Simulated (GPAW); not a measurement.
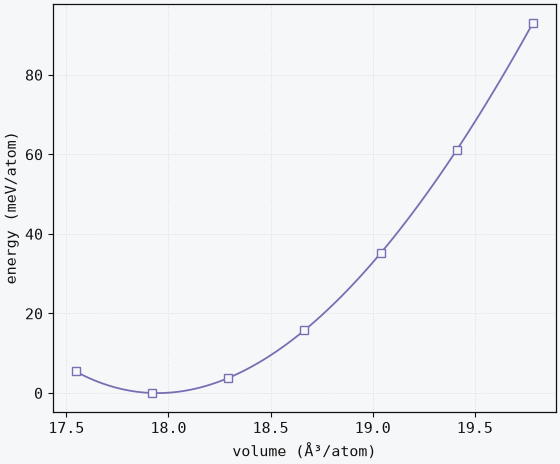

The plot gives the computed energy against volume.

How it was computed, with GPAW 26.7.0: PAW DFT in plane waves, on a grid or in atomic orbitals, no spin polarisation; energies at scaled volumes of the given cell, shape and fractions fixed, counted from the fit's minimum, third-order Birch-Murnaghan fit. Level: LDA.

**For which of these solids was it computed?**
A. Ta₂Se, P4/nmm (No. 129)
B. TiPt₃, Pm-3m (No. 221)
C. AlO, Pm-3m (No. 221)

A, Ta₂Se: energy from 0.03 meV/atom to 93.07 meV/atom, V0 17.95 Å³/atom, B0 188 GPa. The others give: AlO, energy from 0.02 meV/atom to 60.31 meV/atom, V0 10 Å³/atom, B0 148 GPa; TiPt₃, energy from −0.01 meV/atom to 71.48 meV/atom, V0 14.5 Å³/atom, B0 279 GPa.

For AlO, limits of the calculation: the fit and the printed pressures don't fully agree, or the minimum lies near the end of the range.

For Ta₂Se, limits of the calculation: shape and atomic fractions are frozen while scaling, which makes layered, chain and framework solids too stiff.

For TiPt₃, limits of the calculation: spin-orbit coupling left out, heavy elements.

Timing: 3 timed runs behind this (LDA equation of state; inputs of 2 to 6 atoms) took 69 s to 5.9 min of wall time each, on one thread of Arm Neoverse V1 or Arm Neoverse V2. The hosts were shared with other jobs.
